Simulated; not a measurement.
**Geometry relaxation, with input and output: AlH₂OF₃**

System: AlH₂OF₃.
Method: RKS PBE-D4/def2-SVP.

Figures and captions count atoms from 1; the log counts them from 0 in places.

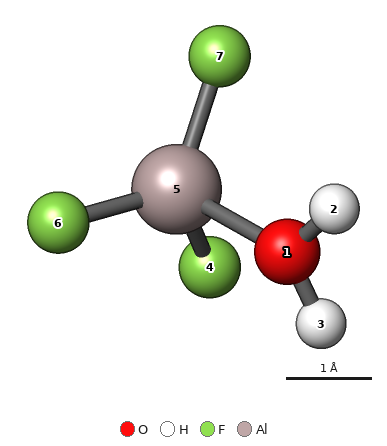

**Figure 1.** The input geometry (ball-and-stick view, seen at a tilt; atoms are numbered from 1 in the order of the input). Sticks mark near contacts. Bond lengths as drawn: Al–F 1.64 to 1.65 Å, Al–O 1.90 Å and H–O 0.96 Å.

**Results in brief**

- outcome: converged
- total energy: −16810.4203 eV
- mean-field energy: −16810.3191 eV
- dispersion energy: −0.1012 eV
- SCF solution under orbital rotations: stable
- largest force (length of the vector) at the end: 0.008 eV/Å
- dipole moment: 4.87 D
- hardware: 4 threads of Arm Neoverse V1, 23 GiB of memory available, shared host
- wall time: 5.5 s (CPU time 19 s)
- peak memory: 0.16 GiB

**Input file**
```yaml
crystal:
  periodic: [false, false, false]
  atoms:
    - {symbol: O, position_ang: [0.019100, 0.516900, -0.912100]}
    - {symbol: H, position_ang: [-0.728600, 0.621700, -1.506500]}
    - {symbol: H, position_ang: [0.856900, 0.543800, -1.385400]}
    - {symbol: F, position_ang: [1.359000, -1.190800, 0.618000]}
    - {symbol: Al, position_ang: [-0.040600, -0.333300, 0.788000]}
    - {symbol: F, position_ang: [0.011100, 0.961200, 1.798100]}
    - {symbol: F, position_ang: [-1.476900, -1.119500, 0.600000]}
basis:
  gaussian: {orbitals: def2-SVP}
hamiltonian: {xc: pbe, dispersion: d4}
relax: {f_tol: 0.03, max_steps: 250}
```

Run as:
```bash
dft run in.yaml --threads 4 --pin off --events-out ev --progress --plain --max-ram 9574MiB
```

**Output**
```
Functional definition: PBE
  name "PBE"
  cite "Perdew, Burke & Ernzerhof, Phys. Rev. Lett. 77, 3865 (1996) doi:10.1103/PhysRevLett.77.3865"
  parent pbe
  parameter kappa = 0.804
  parameter beta = 0.06672455060314922
  exchange = pbe_x(kappa = kappa, mu = beta*pi^2/3)
  correlation = pbe_c(beta = beta)
896 factors; their error is unknown
mean field evaluation 1: about -16801.3582 eV, gradient 7.6e1 eV
mean field evaluation 2: about -16780.3924 eV, gradient 1.4e2 eV
mean field evaluation 4: about -16810.1803 eV, gradient 5.3e0 eV
mean field evaluation 8: about -16810.2294 eV, gradient 8.1e-2 eV
mean field evaluation 16: about -16810.1796 eV, gradient 1.7e-5 eV
mean field -16810.17962248 eV, -617.7627067770 hartree, gradient 1.7e-5 eV, S^2 0.000000; 0 other end points of the search recorded, 0 dependent functions left out
the calculation of the forces begins
reference -16810.17966294 eV, -617.7627082639 hartree; 25, 25 occupied and 59, 59 virtual orbitals, 896 factors
relax step   1: F+E_penalty+E_count = -16810.28181769 eV  Δ(F+E_penalty+E_count) = +0.000e0 eV  max|allowed force component| = 8.483e-1 eV/Å  Δτ_max = 0.0000 Å  (24 SCF iters, accepted)
these checks for a lower state are left out or cut short: starts, cluster_reference, orbital_swaps, neighbouring_geometries, increment
896 factors; their error is unknown
mean field -16810.24116621 eV, -617.7649684674 hartree, gradient 2.3e-5 eV, S^2 0.000000; 0 other end points of the search recorded, 0 dependent functions left out
the calculation of the forces begins
reference -16810.24120663 eV, -617.7649699530 hartree; 25, 25 occupied and 59, 59 virtual orbitals, 896 factors
relax step   2: F+E_penalty+E_count = -16810.34253252 eV  Δ(F+E_penalty+E_count) = -6.071e-2 eV  max|allowed force component| = 4.726e-1 eV/Å  Δτ_max = 0.0581 Å  (26 SCF iters, accepted)
these checks for a lower state are left out or cut short: starts, cluster_reference, orbital_swaps, neighbouring_geometries, increment
896 factors; their error is unknown
mean field -16810.27792103 eV, -617.7663191822 hartree, gradient 7.3e-6 eV, S^2 0.000000; 0 other end points of the search recorded, 0 dependent functions left out
the calculation of the forces begins
reference -16810.27796138 eV, -617.7663206650 hartree; 25, 25 occupied and 59, 59 virtual orbitals, 896 factors
relax step   3: F+E_penalty+E_count = -16810.37827883 eV  Δ(F+E_penalty+E_count) = -3.575e-2 eV  max|allowed force component| = 6.852e-1 eV/Å  Δτ_max = 0.1017 Å  (27 SCF iters, accepted)
these checks for a lower state are left out or cut short: starts, cluster_reference, orbital_swaps, neighbouring_geometries, increment
896 factors; their error is unknown
mean field evaluation 32: about -16810.3429 eV, gradient 3.3e-2 eV
mean field -16810.29531451 eV, -617.7669583807 hartree, gradient 2.0e-5 eV, S^2 0.000000; 0 other end points of the search recorded, 0 dependent functions left out
the calculation of the forces begins
reference -16810.29535483 eV, -617.7669598627 hartree; 25, 25 occupied and 59, 59 virtual orbitals, 896 factors
relax step   4: F+E_penalty+E_count = -16810.39588129 eV  Δ(F+E_penalty+E_count) = -1.760e-2 eV  max|allowed force component| = 4.438e-1 eV/Å  Δτ_max = 0.0397 Å  (25 SCF iters, accepted)
these checks for a lower state are left out or cut short: starts, cluster_reference, orbital_swaps, neighbouring_geometries, increment
896 factors; their error is unknown
mean field -16810.31159380 eV, -617.7675566336 hartree, gradient 6.6e-6 eV, S^2 0.000000; 0 other end points of the search recorded, 0 dependent functions left out
the calculation of the forces begins
reference -16810.31163424 eV, -617.7675581197 hartree; 25, 25 occupied and 59, 59 virtual orbitals, 896 factors
relax step   5: F+E_penalty+E_count = -16810.41249089 eV  Δ(F+E_penalty+E_count) = -1.661e-2 eV  max|allowed force component| = 4.897e-1 eV/Å  Δτ_max = 0.0886 Å  (27 SCF iters, accepted)
these checks for a lower state are left out or cut short: starts, cluster_reference, orbital_swaps, neighbouring_geometries, increment
896 factors; their error is unknown
mean field -16810.31871913 eV, -617.7678184847 hartree, gradient 5.7e-6 eV, S^2 0.000000; 0 other end points of the search recorded, 0 dependent functions left out
the calculation of the forces begins
reference -16810.31875958 eV, -617.7678199714 hartree; 25, 25 occupied and 59, 59 virtual orbitals, 896 factors
relax step   6: F+E_penalty+E_count = -16810.41991576 eV  Δ(F+E_penalty+E_count) = -7.425e-3 eV  max|allowed force component| = 4.090e-2 eV/Å  Δτ_max = 0.0667 Å  (26 SCF iters, accepted)
these checks for a lower state are left out or cut short: starts, cluster_reference, orbital_swaps, neighbouring_geometries, increment
896 factors; their error is unknown
mean field -16810.31907915 eV, -617.7678317153 hartree, gradient 2.0e-5 eV, S^2 0.000000; 0 other end points of the search recorded, 0 dependent functions left out
the calculation of the forces begins
reference -16810.31911959 eV, -617.7678332015 hartree; 25, 25 occupied and 59, 59 virtual orbitals, 896 factors
relax step   7: F+E_penalty+E_count = -16810.42025601 eV  Δ(F+E_penalty+E_count) = -3.403e-4 eV  max|allowed force component| = 7.566e-3 eV/Å  Δτ_max = 0.0158 Å  (25 SCF iters, accepted)
896 factors; their error is unknown
mean field evaluation 64: about -16810.3118 eV, gradient 5.9e0 eV
```

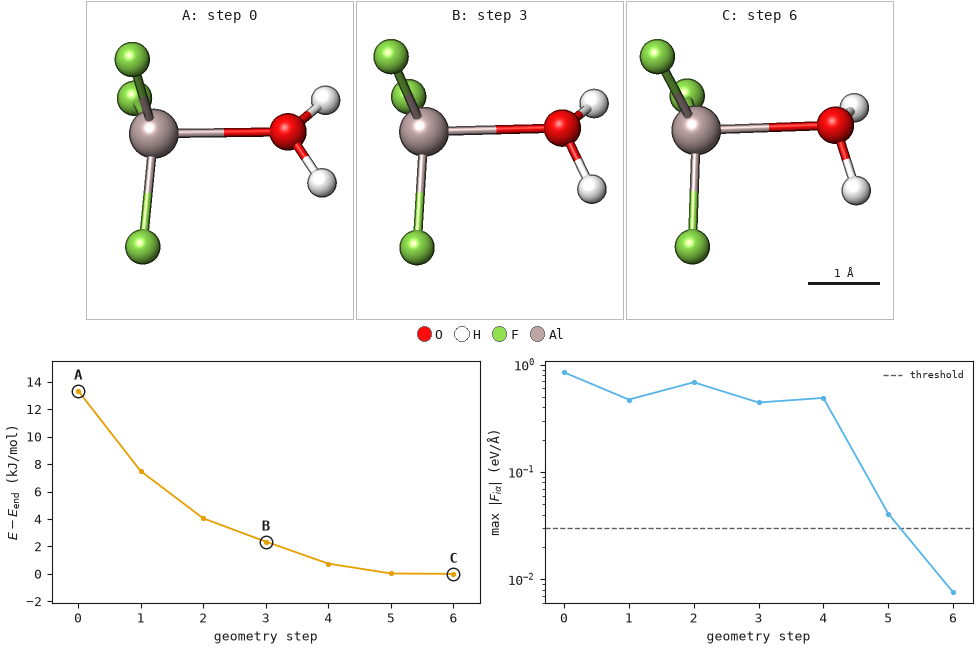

**Figure 2.** Frames of the relaxation (ball-and-stick view, seen at a tilt) above the curves, on which the letters mark them (the first geometry is step 0 here and step 1 in the log).

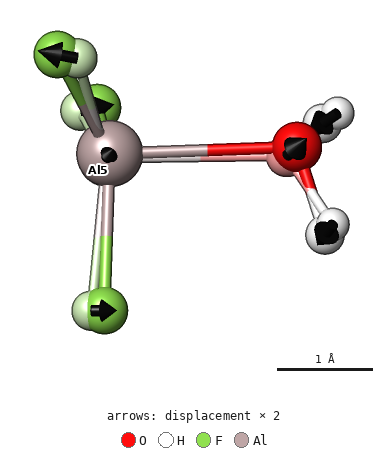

**Figure 3.** Start (faint) and end (solid) with the displacements as black arrows, magnified 2 times (ball-and-stick view, seen at a tilt). The two geometries are laid on each other by the best rigid fit. The atom that moves furthest after the best rigid fit is H2 (0.22 Å). Largest moves by element: H 0.22 Å, F 0.22 Å, O 0.19 Å, Al 0.09 Å. Among the contacts that change: O1–Al5 1.902 → 1.973 Å, Al5–F7 1.648 → 1.683 Å, Al5–F6 1.643 → 1.670 Å, O1–H2 0.961 → 0.981 Å. Among the angles that change: H2–O1–Al5 125.3° → 106.0°, H3–O1–Al5 118.6° → 105.5°, O1–Al5–F6 101.3° → 107.6°. The energy falls by 13.4 kJ/mol in 6 geometry steps. Largest force component: 0.85 eV/Å at the start, 0.0076 eV/Å at the end. (Atoms are counted from 1 in the order of the input.)

```
mean field -16810.31907915 eV, -617.7678317153 hartree, gradient 2.0e-5 eV, S^2 0.000000; 1 other end points of the search recorded, 0 dependent functions left out
the calculation of the forces begins
reference -16810.31911959 eV, -617.7678332015 hartree; 25, 25 occupied and 59, 59 virtual orbitals, 896 factors
Total energy: -16810.42029645 eV, -617.7715513825 hartree
Atom 0 at     0.046429     0.707543    -0.929966 Å, force    -0.002675     0.000151    -0.006368 eV/Å
Atom 1 at    -0.739696     0.411097    -1.436529 Å, force     0.001852     0.000511     0.001002 eV/Å
Atom 2 at     0.829530     0.344862    -1.396820 Å, force     0.000289     0.002266    -0.000629 eV/Å
Atom 3 at     1.388639    -1.108597     0.508838 Å, force    -0.001712    -0.001744     0.000209 eV/Å
Atom 4 at    -0.027152    -0.245144     0.795894 Å, force    -0.000013    -0.000972     0.007566 eV/Å
Atom 5 at    -0.013902     0.903346     2.008547 Å, force    -0.000154    -0.000777    -0.001259 eV/Å
Atom 6 at    -1.483847    -1.013107     0.450136 Å, force     0.002413     0.000565    -0.000521 eV/Å
Dipole moment:     0.027463     0.202735    -0.993705 e Å
```

**Trajectory as extended XYZ (Å, eV, eV/Å), 7 frames, from step=1 to step=7**
```
7
Properties=species:S:1:pos:R:3:forces:R:3 step=1 energy=-16810.28182
O     0.0191    0.5169   -0.9121    0.0661   0.2599   0.3085
H    -0.7286    0.6217   -1.5065   -0.4855   0.0083  -0.4691
H     0.8569    0.5438   -1.3854    0.4857  -0.0226  -0.4308
F     1.3590   -1.1908    0.6180    0.8086  -0.4944  -0.0698
Al   -0.0406   -0.3333    0.7880   -0.0204  -0.0535  -0.0540
F     0.0111    0.9612    1.7981   -0.0061   0.7531   0.7611
F    -1.4769   -1.1195    0.6000   -0.8483  -0.4508  -0.0459
7
Properties=species:S:1:pos:R:3:forces:R:3 step=2 energy=-16810.34253
O     0.0241    0.5409   -0.9251    0.0918   0.2826  -0.0223
H    -0.7334    0.6142   -1.5285   -0.1028  -0.0683  -0.1372
H     0.8620    0.5255   -1.4196    0.0531  -0.0661  -0.1442
F     1.3688   -1.1877    0.6223    0.4528  -0.2566  -0.0786
Al   -0.0409   -0.3218    0.7912   -0.0022  -0.0503   0.0713
F     0.0050    0.9490    1.8546   -0.0201   0.3842   0.3691
F    -1.4856   -1.1201    0.6051   -0.4726  -0.2255  -0.0582
7
Properties=species:S:1:pos:R:3:forces:R:3 step=3 energy=-16810.37828
O     0.0361    0.6038   -0.9277    0.2557   0.1213  -0.6852
H    -0.7348    0.5748   -1.5401    0.2556  -0.0799   0.3113
H     0.8553    0.4512   -1.4646   -0.5056   0.0060   0.4093
F     1.3932   -1.1602    0.5981   -0.0911   0.0618  -0.0275
Al   -0.0392   -0.2983    0.8048    0.0195  -0.0253   0.2022
F    -0.0104    0.9296    1.9532   -0.0259  -0.1566  -0.1962
F    -1.5001   -1.1008    0.5763    0.0918   0.0727  -0.0139
7
Properties=species:S:1:pos:R:3:forces:R:3 step=4 energy=-16810.39588
O     0.0409    0.6322   -0.9212    0.1404   0.0766  -0.4439
H    -0.7333    0.5491   -1.5200    0.1280  -0.0554   0.2155
H     0.8440    0.4159   -1.4505   -0.2610   0.0066   0.2629
F     1.3982   -1.1456    0.5767   -0.1007   0.0413  -0.0091
Al   -0.0367   -0.2930    0.8064    0.0117   0.0119   0.0928
F    -0.0145    0.9269    1.9590   -0.0175  -0.1274  -0.1218
F    -1.4988   -1.0854    0.5498    0.0990   0.0465   0.0035
7
Properties=species:S:1:pos:R:3:forces:R:3 step=5 energy=-16810.41249
O     0.0496    0.7001   -0.9239   -0.1568  -0.2292  -0.4897
H    -0.7327    0.4682   -1.4839    0.2771   0.1090   0.3181
H     0.8325    0.3580   -1.4166   -0.1312   0.0895   0.1982
F     1.3907   -1.1195    0.5331   -0.0032  -0.0048  -0.0523
Al   -0.0330   -0.2628    0.7944    0.0062   0.0207   0.1079
F    -0.0180    0.9056    1.9897    0.0019   0.0114  -0.0163
F    -1.4893   -1.0496    0.5073    0.0059   0.0034  -0.0658
7
Properties=species:S:1:pos:R:3:forces:R:3 step=6 energy=-16810.41992
O     0.0469    0.7072   -0.9307    0.0197   0.0058  -0.0089
H    -0.7431    0.4238   -1.4395    0.0395  -0.0099   0.0094
H     0.8286    0.3305   -1.3904   -0.0409   0.0127  -0.0082
F     1.3887   -1.1053    0.5056    0.0123   0.0076  -0.0009
Al   -0.0266   -0.2420    0.7962   -0.0218  -0.0402  -0.0166
F    -0.0161    0.9043    2.0096    0.0012   0.0178   0.0142
F    -1.4784   -1.0184    0.4493   -0.0100   0.0063   0.0110
7
Properties=species:S:1:pos:R:3:forces:R:3 step=7 energy=-16810.42026
O     0.0464    0.7075   -0.9300   -0.0027   0.0002  -0.0064
H    -0.7397    0.4111   -1.4365    0.0019   0.0005   0.0010
H     0.8295    0.3449   -1.3968    0.0003   0.0023  -0.0006
F     1.3886   -1.1086    0.5088   -0.0017  -0.0017   0.0002
Al   -0.0272   -0.2451    0.7959    0.0000  -0.0010   0.0076
F    -0.0139    0.9033    2.0085   -0.0002  -0.0008  -0.0013
F    -1.4838   -1.0131    0.4501    0.0024   0.0006  -0.0005
```

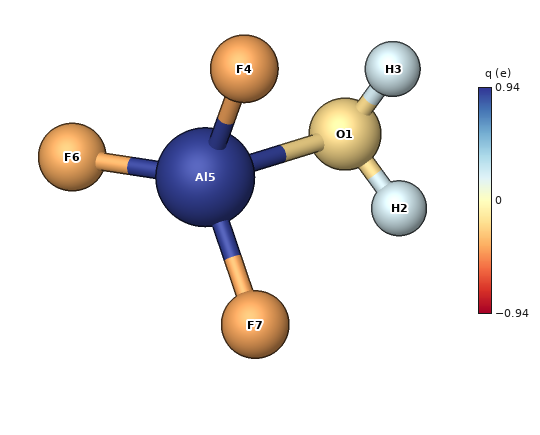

**Figure 4.** Mulliken charges, as the colour of each atom (ball-and-stick view, seen at a tilt; atoms are numbered from 1 in the order of the input; Mulliken charges depend strongly on the basis). By element: O −0.19, H +0.22, F −0.39 to −0.37 and Al +0.90 e.
